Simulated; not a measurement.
Density-of-states calculation of BaSi$_{2}$

The run: density-of-states calculation of BaSi$_{2}$ (P-3m1, 3 atoms in the cell). Method and program: DFT HSE06 form with exact-exchange fraction 0.15, scalar-relativistic, plane waves, PAW, no spin polarisation.

The structure derives from an entry of the Crystallography Open Database. Figures and captions count atoms from 1; the log counts them from 0 in places.

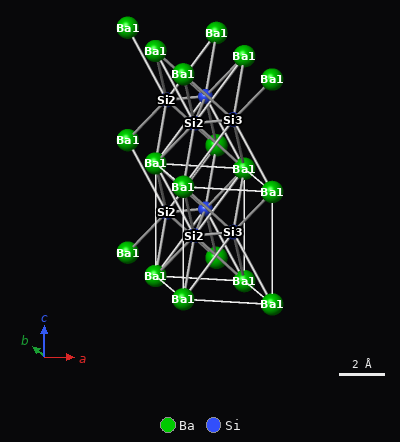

Figure 1. The input geometry (ball-and-stick view of the cell of the calculation, repeated 1 × 2 × 2, seen slightly off an axis; atoms are numbered from 1 in the order of the input). An atom can appear more than once, as a periodic image.

The input:
```yaml
crystal:
  lattice:
    - [4.0800365902, 0.0, 0.0]
    - [-2.0400182951, 3.5334153355, 0.0]
    - [0.0, 0.0, 5.2440252166]
  atoms:
    - { symbol: Ba, position: [0.0, 0.0, 0.0] }
    - { symbol: Si, position: [0.3333333333, 0.6666666667, 0.4419235092] }
    - { symbol: Si, position: [0.6666666667, 0.3333333333, 0.5580764908] }
basis:
  ecutwfc: 420
  ecutrho_ratio: 4
kpoints:
  mp_grid: { grid: [6, 6, 4] }
hamiltonian:
  xc: { preset: hse06, exx: { coeff: 0.15, omega: 0.20787 } }
scf:
  occupations: { method: gaussian, width: 0.05 }
  n_extra_bands: 10
output:
  forces: true
  stress: true
  eigenvalues: true
  populations: true
  dos: { projected: true, de: 0.02 }
  write_density: true
  write_potential: true
  elf: true
  volumetric_format: npy
```

Run on 4 threads of Arm Neoverse V1, 24 GiB of memory available, shared host.

Command:
```bash
dft run input.yaml --threads 4 --pin off --max-ram 8192MiB --backend cpu --events-out ev --progress --plain --runs-dir out
```

Log:
```
Warning: output.stress: scf.convergence.dr2_threshold = 1e-7 eV (the SCF's general default) is looser than the 3e-10 eV advised for a printed stress (1e-10 eV for each atom of the cell: 3). What an SCF threshold leaves in a stress goes as its square root, and in the free energy as the threshold itself, and one threshold admits the most on a small cell: of the crystals measured, under no hybrid functional and no lock of the moments, on runs that ended without the residual-converged pass, on stresses that held no estimate of that error, the worst erred by over 100 MPa in a component at 1e-7 eV an atom and by under 5 at 1e-10. Set scf.convergence.dr2_threshold to 3e-10 eV or tighter. The threshold is an SCF's pass mark: one that does not reach it within its budget of iterations ends unconverged, or closes short of it on a stop that the run arms, and scf.convergence.dr2_threshold's page says what that costs each kind of run
Warning: output.stress: scf.exx.energy_threshold = 1e-6 eV is looser than the 3e-8 eV advised for a stress under a hybrid functional (1e-8 eV for each atom of the cell: 3). Every SCF of the exchange loop can meet its threshold on dr2 while the loop round them stops early: no threshold on dr2 bounds what that leaves in the stress. Set scf.exx.energy_threshold to 3e-8 eV or tighter. The threshold is the loop's pass mark: a loop that does not reach it within its budget of cycles ends unconverged, and scf.exx.energy_threshold's page has the law
scf.n_extra_bands = 10 over 9 filled bands (N_el = 18.0): the run solves 19 bands
Engine: dft, aarch64-unknown-linux-gnu
Pseudopotentials: kind: paw
Pseudopotential: Ba, paw, valence charge 10, recommended cutoff 420 eV (normal), Ba.paw
Pseudopotential: Si, paw, valence charge 4, recommended cutoff 420 eV (normal), Si.paw
Functional definition: unnamed
  parameter a_1 = 0.15
  parameter omega_1 = 0.20787/angstrom
  exchange = pbe_x + (-a_1)*pbe_x_sr(omega_1) + a_1*exact_x_sr(omega_1)
  correlation = pbe_c
Crystal: 3 atoms, lattice volume = 75.600 Å³
Basis set: ecut = 420 eV, 1433 PW (Γ), exchange–correlation on 60×60×72 points (8 copies of the dense FFT grid, shifted against one another)
Bands: 19, of which v1, the nominal top of the filled ones, is band 9 counted from 1 (8 counted from 0)
Symmetry: 12 space group operations
Space group: P-3m1 (ITA 164), of the structure as read, at distance tolerance 4.2e-5 Å
k-points: 24 of 144
Non-local potential: Ba, projectors of the file, l = 0: 3, l = 1: 2, l = 2: 2, l = 3: 2
Non-local potential: Si, projectors of the file, l = 0: 2, l = 1: 2, l = 2: 2
PAW form: soft (Blöchl's): semilocal exchange-correlation on the pseudo side does not see the compensation charge
PAW frozen core: Ba, regenerated for the run's functional, and the local potential with it (the file was generated under x = pbe(κ = 0.804, μ = 0.2195149727645171), c = pbe(β = 0.06672455060314922))
PAW frozen core: Si, regenerated for the run's functional, and the local potential with it (the file was generated under x = pbe(κ = 0.804, μ = 0.2195149727645171), c = pbe(β = 0.06672455060314922))
PAW one-centre angular grid: Ba, 194 points (default); XC on 64 Gauss nodes
PAW one-centre angular grid: Si, 110 points (default); XC on 64 Gauss nodes
Initial density: superposition of atomic densities (neutral atoms: chi_scale 0, normalization atom), corrected by the library's trained network
Initial wavefunctions: pseudopotential atomic-orbital guess
Functional: x = pbe(κ = 0.804, μ = 0.2195149727645171), c = pbe(β = 0.06672455060314922), warm-up for x = pbe(κ = 0.804, μ = 0.2195149727645171) + 0.15 (exact − pbe) at short range (hse, ω = 0.20787 Å⁻¹), c = pbe(β = 0.06672455060314922)
SCF iter   1: F=—  HF=-7222.288175 eV  |F-HF|=—  |Δ(HF+E_count)|=         —  Δρ=2.12e-3  dr2=7.45e-3  ethr=1.77e-3  ⟨swp⟩=12.8  Hψ=3034  notcnv=0
preconditioner: auto → none  [insulator: Δε(μ)=0.127 eV  Ē_g=12.074 eV  σ=0.050 eV  W_gap=0.88  n_scr=20 (ndim 8)  ℏωp=17.1 eV  f_vac=0.000  D(μ)=0.70/eV (n_scr^D=2)]
SCF iter   2: F=—  HF=-7222.286929 eV  |F-HF|=—  |Δ(HF+E_count)|=   1.25e-3  Δρ=9.50e-4  dr2=1.31e-3  ethr=4.14e-5  ⟨swp⟩=4.9  Hψ=1353  notcnv=0  defer=15
SCF iter   3: F=—  HF=-7222.286690 eV  |F-HF|=—  |Δ(HF+E_count)|=   2.39e-4  Δρ=4.92e-4  dr2=1.35e-4  ethr=7.27e-6  ⟨swp⟩=3.9  Hψ=931  notcnv=0  defer=17
iter 4 solved again at ethr=2.39e-8 eV; its pass at ethr=7.51e-7 eV (dr2=4.30e-6 eV) is discarded
SCF iter   4: F=—  HF=-7222.286739 eV  |F-HF|=—  |Δ(HF+E_count)|=   4.92e-5  Δρ=8.42e-5  dr2=4.77e-6  ethr=2.39e-8  ⟨swp⟩=4.8  Hψ=1885  notcnv=0  defer=4
SCF iter   5: F=—  HF=-7222.286742 eV  |F-HF|=—  |Δ(HF+E_count)|=   2.99e-6  Δρ=2.59e-5  dr2=8.46e-7  ethr=2.39e-8  ⟨swp⟩=3.8  Hψ=844  notcnv=0  defer=3
SCF iter   6: F=—  HF=-7222.286742 eV  |F-HF|=—  |Δ(HF+E_count)|=   2.94e-7  Δρ=8.53e-6  dr2=8.71e-8  ethr=4.70e-9  ⟨swp⟩=2.7  Hψ=704  notcnv=0  defer=3
SCF iter   7: F=—  HF=-7222.286742 eV  |F-HF|=—  |Δ(HF+E_count)|=  2.23e-10  Δρ=1.93e-6  dr2=3.92e-9  ethr=4.84e-10  ⟨swp⟩=4.2  Hψ=1010  notcnv=0  defer=2
SCF iter   8: F=-7222.286742 eV  HF=-7222.286742 eV  |F-HF|=1.08e-10  |Δ(HF+E_count)|=   1.13e-9  Δρ=4.56e-7  dr2=1.77e-10  ethr=2.18e-11  ⟨swp⟩=4.0  Hψ=846  notcnv=0  defer=1
SCF 1 converged in 8 iterations: F = -7222.286742 eV  dr2 = 1.77e-10
  greatest PAW one-centre occupation: 0.955 electrons in one spin orbital (limit 2), on the Ba atom at site 0 (counted from 0), in its partial waves of l = 0
Initial density: handed on by an earlier stage of this run
Initial wavefunctions: those handed on with the density
Functional: x = pbe(κ = 0.804, μ = 0.2195149727645171) + 0.15 (exact − pbe) at short range (hse, ω = 0.20787 Å⁻¹), c = pbe(β = 0.06672455060314922)
Exchange kernel: α = 0.1500, screened, ω = 0.2079 Å⁻¹, Wigner–Seitz truncation, v(0) = 1046.5070 eV·Å³, q-mesh 6×6×4, nearest image of the exchange supercell L = 20.98 Å, pair-density grid 15×15×20, without the augmentation charges, whose exchange is taken in its separable form by FFT convolution over the k-point mesh (sized by the pseudopotential files, 24×24×36 at the most), smooth part of the exact exchange by density-matrix convolution
Frozen-core exchange: fock
iter 1 solved again at ethr=1.08e-5 eV; its pass at ethr=1.00e-1 eV (dr2=1.94e-3 eV) is discarded
SCF iter   1: F=—  HF=-7225.728368 eV  |F-HF|=—  |Δ(HF+E_count)|=         —  Δρ=1.76e-3  dr2=2.90e-3  ethr=1.08e-5  ⟨swp⟩=11.9  Hψ=3265  notcnv=1
preconditioner: auto → Kerker (q_TF=auto, 2.148 Å⁻¹)  [metal: Δε(μ)=0.034 eV  Ē_g=13.033 eV  σ=0.050 eV  W_gap=0.36  n_scr=20 (ndim 8)  ℏωp=17.1 eV  f_vac=0.000  D(μ)=0.77/eV (n_scr^D=2)]
SCF iter   2: F=—  HF=-7225.727641 eV  |F-HF|=—  |Δ(HF+E_count)|=   7.27e-4  Δρ=1.09e-3  dr2=1.32e-3  ethr=1.08e-5  ⟨swp⟩=2.1  Hψ=752  notcnv=0
SCF iter   3: F=—  HF=-7225.727218 eV  |F-HF|=—  |Δ(HF+E_count)|=   4.23e-4  Δρ=1.18e-4  dr2=1.91e-4  ethr=5.86e-6  ⟨swp⟩=3.5  Hψ=910  notcnv=0  defer=3
SCF iter   4: F=—  HF=-7225.728589 eV  |F-HF|=—  |Δ(HF+E_count)|=   1.37e-3  Δρ=2.04e-4  dr2=4.67e-5  ethr=6.60e-8  ⟨swp⟩=5.5  Hψ=1548  notcnv=0  defer=8
SCF iter   5: F=—  HF=-7225.728576 eV  |F-HF|=—  |Δ(HF+E_count)|=   1.25e-5  Δρ=3.48e-5  dr2=5.73e-6  ethr=6.60e-8  ⟨swp⟩=3.2  Hψ=770  notcnv=0  defer=4
SCF iter   6: F=—  HF=-7225.728601 eV  |F-HF|=—  |Δ(HF+E_count)|=   2.48e-5  Δρ=2.84e-5  dr2=1.17e-6  ethr=9.77e-9  ⟨swp⟩=5.2  Hψ=1236  notcnv=0  defer=17
SCF iter   7: F=-7225.728601 eV  HF=-7225.728601 eV  |F-HF|=4.81e-8  |Δ(HF+E_count)|=   1.86e-7  Δρ=5.22e-6  dr2=2.24e-7  ethr=5.43e-9  ⟨swp⟩=3.4  Hψ=769  notcnv=0  defer=19
SCF 2 stopped early in 7 iterations: F = -7225.728601 eV  dr2 = 2.24e-7
  Residual-converged pass: ⟨swp⟩=4.0  Hψ=1082  notcnv=0  max |occ|·‖R‖ = 6.6e-6 eV (tolerance 6.7e-6 eV)  dr2=2.25e-7  dr2_onsite=7.74e-10  max |Δocc| = 1.2e-9
hybrid outer 1: dexx = +1.546e-3 eV, tail = 6.24e-7 eV
Exchange kernel: α = 0.1500, screened, ω = 0.2079 Å⁻¹, Wigner–Seitz truncation, v(0) = 1046.5070 eV·Å³, q-mesh 6×6×4, nearest image of the exchange supercell L = 20.98 Å, pair-density grid 15×15×20, without the augmentation charges, whose exchange is taken in its separable form by FFT convolution over the k-point mesh (sized by the pseudopotential files, 24×24×36 at the most), smooth part of the exact exchange by density-matrix convolution
Frozen-core exchange: fock
SCF iter   1: F=—  HF=-7225.728608 eV  |F-HF|=—  |Δ(HF+E_count)|=         —  Δρ=7.00e-6  dr2=3.29e-8  ethr=1.73e-8  ⟨swp⟩=10.4  Hψ=1863  notcnv=4
preconditioner: auto → none  [insulator: Δε(μ)=0.058 eV  Ē_g=13.035 eV  σ=0.050 eV  W_gap=0.58  n_scr=20 (ndim 8)  ℏωp=17.1 eV  f_vac=0.000  D(μ)=0.63/eV (n_scr^D=2)]
SCF iter   2: F=—  HF=-7225.728608 eV  |F-HF|=—  |Δ(HF+E_count)|=   1.20e-9  Δρ=1.97e-6  dr2=4.57e-9  ethr=1.33e-10  ⟨swp⟩=3.0  Hψ=803  notcnv=0
SCF iter   3: F=-7225.728608 eV  HF=-7225.728608 eV  |F-HF|=2.82e-11  |Δ(HF+E_count)|=   1.97e-8  Δρ=5.66e-7  dr2=2.95e-10  ethr=8.99e-12  ⟨swp⟩=5.5  Hψ=1244  notcnv=0  defer=17
SCF 3 converged in 3 iterations: F = -7225.728608 eV  dr2 = 2.95e-10
  Residual-converged pass: ⟨swp⟩=3.9  Hψ=940  notcnv=0  max |occ|·‖R‖ = 2.6e-7 eV (tolerance 2.7e-7 eV)  dr2=2.95e-10  dr2_onsite=2.76e-11  max |Δocc| = 3.0e-12
```

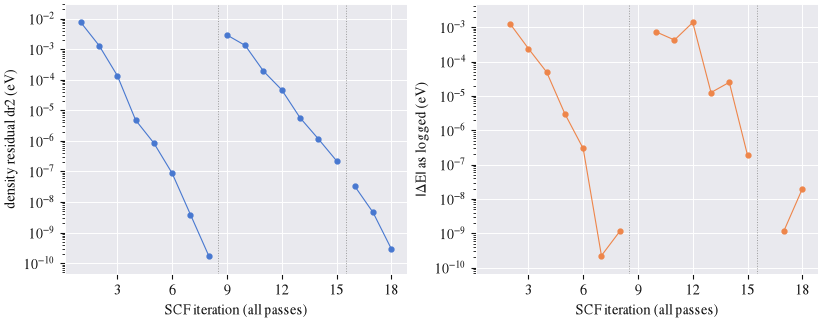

Figure 2. Convergence of the self-consistent field: density residual dr2 and size of the energy change against the SCF iteration. The run starts with a semilocal functional; after that each stretch between dotted lines is one SCF of the hybrid functional between two exact rebuilds of the exchange operator by the outer loop. Early passes are stopped at a loose threshold. The passes take 8, 7 and 3 iterations.

```
hybrid outer 2: dexx = +2.441e-8 eV, tail = 7.13e-10 eV, Δε = 7.08e-4 eV (about 2.31e-5 eV left of the loop's levels), ΔF = 2.44e-4 eV/Å (tail 6.30e-5)
hybrid SCF converged: 2 outer / 10 inner (+8 warm-up), last move |dexx| = 2.44e-8 eV, tail = 7.13e-10 eV
Stability not checked: this state was not tested for a lower state beside it, because the functional holds exact exchange (a hybrid, or Hartree-Fock), whose exchange loop this test does not read (fock_operator; see scf.lower_state_search)
Free energy (F): -7225.728608 eV
Frozen-core exchange: fock
Harris-Foulkes:  -7225.728608 eV  (|F-HF|=2.82e-11)
Internal energy: -7225.727821 eV  (E = F + TS)
E sigma→0 (E₀):  -7225.728214 eV
Entropy (-TS):   -0.000787 eV (-0.262 meV/atom)
Fermi energy:    8.756768 eV
--- Per-component energies (eV) ---
  E_band       = -30.428938
  E_kinetic    = 249.480061
  E_local      = -285.273344  (includes V_loc(G=0)·N_el)
  E_nonlocal   = 107.393196
  E_hartree    = 89.953429
  E_xc         = -247.210232
  E_vxc        = -203.942820  (∫ρ·V_xc dr)
  E_exx        = -17.707320  (= α·E_x^exact, valence–valence)
  E_paw        = -6268.514556  (= ΣΔE_a)
  E_vpaw       = -42.578184  (= ΣTr[D̂ρ^β])
  E_aug_tail   = 0.000011  (compensation charges beyond the density's cutoff)
  E_ewald      = -853.689445
  E_core_change = -0.159622  (= ΣΔE_core)
  E_smearing   = -0.000787  (= −TS)
  E_closure    = 0.000000  (closes the sum)
  Σ components = -7225.728608   (vs F -7225.728608, Δ=0.00e0)
--- Forces (eV/Å), atoms counted from 1 ---
  atom   1  Ba     0.00000000    -0.00000000     0.00000000
  atom   2  Si    -0.00000000    -0.00000000     0.00102797
  atom   3  Si    -0.00000000     0.00000000    -0.00102797
  max |Σ_I F_I| component: 1.62e-17 eV/Å
--- Stress (GPa, compression-positive) ---
       -0.356305       0.000000       0.000000
        0.000000      -0.356305      -0.000000
        0.000000      -0.000000       0.504515
  P = ⅓ Tr σ = -0.0694 GPa (-0.694 kbar)
--- Band table (eV; the first three rows and the last of 24) ---
  k-point 0: bands = ["-20.2938", "-5.1870", "-4.5289", "-4.5289", "-2.9994", "5.6885", "6.7098", "6.7098", "7.8157", "9.0334", "11.0144", "11.0144", "12.6344", "12.6344", "12.8855", "13.3150", "13.3150", "14.9472", "15.0024"]
  k-point 1: bands = ["-20.2916", "-5.5168", "-4.5244", "-4.5244", "-2.3896", "4.6190", "6.8106", "6.8106", "8.7791", "9.3105", "10.3031", "10.3031", "11.9005", "11.9005", "12.3536", "14.6552", "14.6552", "15.1582", "15.6031"]
  k-point 2: bands = ["-20.2894", "-5.7608", "-4.5200", "-4.5200", "-1.8086", "3.7963", "6.9245", "6.9245", "9.1596", "9.8494", "9.8494", "10.5499", "11.0670", "11.3749", "11.3749", "14.3227", "16.8430", "16.8430", "16.8933"]
  k-point 23: bands = ["-20.1791", "-5.2026", "-5.2026", "-5.0293", "-0.0189", "-0.0189", "4.4315", "7.2633", "7.2633", "11.1350", "12.4803", "12.4803", "13.3352", "13.3352", "14.1233", "14.1233", "14.1284", "14.2481", "18.2096"]
--- Löwdin populations: 3 sites ---
  site symbol       q [e]
     0     Ba      8.3177
     1     Si      4.5855
     2     Si      4.5855
  spilling = 0.028403 (of n_electrons = 18.000000)
```

File populations.tsv:
```
# site	symbol	l	j	q
# orbitals = lowdin
# n_electrons = 18.000000
# spilling = 0.028403
0	Ba	0_5S	-	1.940891
0	Ba	0_6S	-	0.432181
0	Ba	1_5P	-	5.944618
1	Si	0_3S	-	1.347217
1	Si	1_3P	-	3.238309
2	Si	0_3S	-	1.347217
2	Si	1_3P	-	3.238309
```

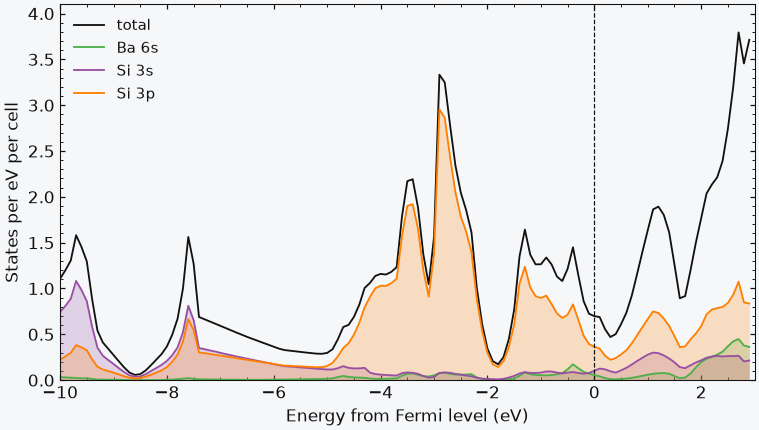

Figure 3. Density of states (projected on Löwdin-orthogonalised atomic shells), with energies from the Fermi level. There are states at the Fermi level: a metal at this level of theory.

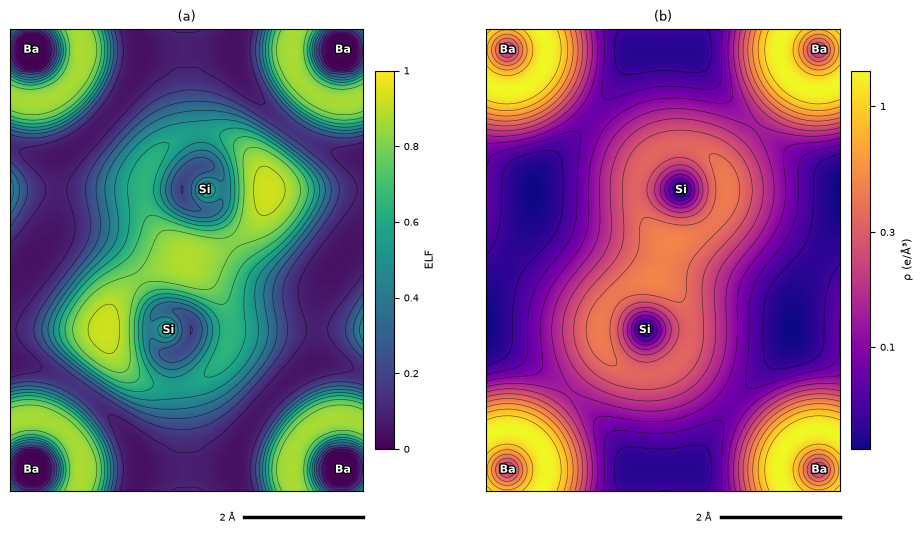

Figure 4. (a) electron localisation function; (b) valence charge density (pseudo) on the (110) plane of the conventional cell. The section cuts through Ba and Si sites. Si–Si (2.43 Å): the density is about 0.47 e/Å³ at the midpoint, a local maximum along the line; the ELF peaks at about 0.90 between the atoms, which marks a covalent bond. Ba–Si (3.30 Å): the density is about 0.14 e/Å³ at the midpoint; the ELF peaks at about 0.80 in the valence shell of Si, 1.0 Å from its nucleus, and drops to about 0.15 between the two atoms; a polar contact without a shared pair, in a metal. Ba–Si (3.76 Å): ρ is about 0.08 e/Å³ halfway; the ELF peaks at about 0.65 in the valence shell of Si, 1.0 Å from its nucleus, and drops to about 0.05 between the two atoms (no shared pair; the contact is polar). Away from the nuclei the density in this plane falls to 0.04 e/Å³ at its lowest. The strong features right at Ba lie inside the PAW spheres (semicore, d or f shells) and say nothing about bonding. The fields are those of the smooth PAW valence density.

Key numbers:

```json
{"quantity": "outcome", "value": "converged"}
{"quantity": "space group (tolerance 0.01 Å)", "value": "P-3m1 (164)"}
{"quantity": "electrons treated", "value": "18"}
{"quantity": "free energy", "value": "−7225.7286 eV"}
{"quantity": "Fermi energy", "value": "8.757 eV"}
{"quantity": "gap on the k-point mesh", "value": "none (metallic)"}
{"quantity": "pressure", "value": "−0.07 GPa"}
{"quantity": "largest force (length of the vector)", "value": "0.001 eV/Å"}
{"quantity": "wall time", "value": "21 s (CPU time 73 s)"}
{"quantity": "peak memory", "value": "1.7 GiB"}
```

Notes:

The program warns: the exchange loop's threshold is looser than advised for the stress; the SCF threshold is looser than advised for the printed stress.
